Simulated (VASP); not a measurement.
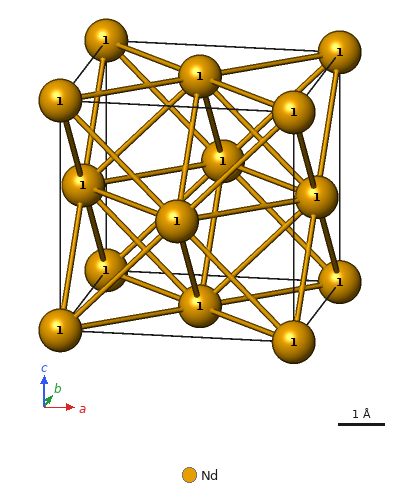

*The structure as given in the input (ball-and-stick view of the cell 4 times as large as that of the calculation, set on its symmetry axes, seen slightly off an axis; atoms are numbered from 1 in the order of the input).*

# Single-point calculation, with input and output: Nd

System: Nd (Fm-3m, 1 atom in the cell).
Method: Kohn-Sham DFT of a periodic cell, RPBE, VASP PAW PBE potentials, minimal, spin-polarised (VASP 6.6.1).

The structure derives from a Materials Project entry.

INCAR
```
ENCUT = 500.000000
SIGMA = 0.020000
EDIFF = 1.00e-06
ALGO = Normal
GGA = RP
PREC = Accurate
ISIF = 2
ISMEAR = 0
ISPIN = 2
LMAXMIX = 6
LORBIT = 11
NBANDS = 17
NELM = 150
LASPH = .TRUE.
LCHARG = .FALSE.
LWAVE = .FALSE.
LREAL = .FALSE.
MAGMOM = 1*3.0000
```

KPOINTS
```
KPOINTS created by Atomic Simulation Environment
0
Gamma
9 9 9
0 0 0
```

POSCAR
```
Nd
1.0
    0.0000000000      2.6049204508      2.6049204508
    2.6049204508      0.0000000000      2.6049204508
    2.6049204508      2.6049204508      0.0000000000
Nd
1
Direct
    0.0000000000      0.0000000000      0.0000000000
```

Run on 1 thread of Intel Xeon (Emerald Rapids), 360 GiB of memory available, shared host.

Launch command:
```bash
python run.py
```

OSZICAR
```
N       E                     dE             d eps       ncg     rms          rms(c)
DAV:   1     0.921044573811E+02    0.92104E+02   -0.50991E+03  2868   0.199E+03
DAV:   2     0.252786872203E+01   -0.89577E+02   -0.80470E+02  3629   0.240E+02
DAV:   3    -0.601154563075E+01   -0.85394E+01   -0.81803E+01  3674   0.102E+02
DAV:   4    -0.630589630990E+01   -0.29435E+00   -0.28422E+00  4373   0.136E+01
DAV:   5    -0.632333410543E+01   -0.17438E-01   -0.17287E-01  3478   0.251E+00    0.373E+01
DAV:   6    -0.228039100714E+02   -0.16481E+02   -0.84309E+01  3221   0.135E+02    0.586E+01
DAV:   7    -0.811098803471E+01    0.14693E+02   -0.12284E+01  3153   0.564E+01    0.241E+01
DAV:   8    -0.654201028401E+01    0.15690E+01   -0.27614E+01  3635   0.482E+01    0.226E+01
DAV:   9    -0.649642227050E+01    0.45588E-01   -0.18907E-01  3784   0.406E+00    0.148E+01
DAV:  10    -0.618370086735E+01    0.31272E+00   -0.46401E-01  3542   0.117E+01    0.376E+00
DAV:  11    -0.618912671146E+01   -0.54258E-02   -0.28906E-02  4034   0.231E+00    0.304E+00
DAV:  12    -0.620244045167E+01   -0.13314E-01   -0.60367E-02  3488   0.311E+00    0.164E+00
DAV:  13    -0.619691411368E+01    0.55263E-02   -0.12862E-02  3951   0.191E+00    0.958E-01
DAV:  14    -0.619552472959E+01    0.13894E-02   -0.44168E-03  3878   0.993E-01    0.489E-01
DAV:  15    -0.619523970914E+01    0.28502E-03   -0.71645E-03  3814   0.857E-01    0.166E-01
DAV:  16    -0.619540566907E+01   -0.16596E-03   -0.14799E-04  3957   0.849E-02    0.137E-01
DAV:  17    -0.619561195840E+01   -0.20629E-03   -0.21594E-04  3624   0.173E-01    0.691E-02
DAV:  18    -0.619570122616E+01   -0.89268E-04   -0.14144E-04  3602   0.108E-01    0.225E-02
DAV:  19    -0.619569612543E+01    0.51007E-05   -0.49211E-06  3775   0.352E-02    0.199E-02
DAV:  20    -0.619570134208E+01   -0.52166E-05   -0.80054E-06  3205   0.237E-02    0.150E-02
DAV:  21    -0.619570061851E+01    0.72357E-06   -0.95163E-06  3457   0.378E-02
   1 F= -.61957006E+01 E0= -.61953414E+01  d E =-.718396E-03  mag=     4.2347
```

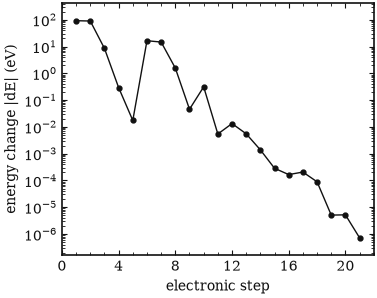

*Convergence of the self-consistent field: energy change |dE| against the electronic step.*

It takes 21 electronic steps. The density is held fixed in the first few steps, and dE rises again when its update begins.

Key numbers

| quantity | value |
| --- | --- |
| outcome | converged |
| space group (tolerance 0.01 Å) | Fm-3m (225) |
| electrons treated | 14 |
| free energy | −6.1957 eV |
| Fermi energy | 4.528 eV |
| gap on the k-point mesh | none (metallic) |
| net moment of the cell | 4.23 μB |
| pressure | 1.45 GPa |
| largest force (length of the vector) | under 0.001 eV/Å |
| wall time | 48 s |
| peak memory | 0.19 GiB |
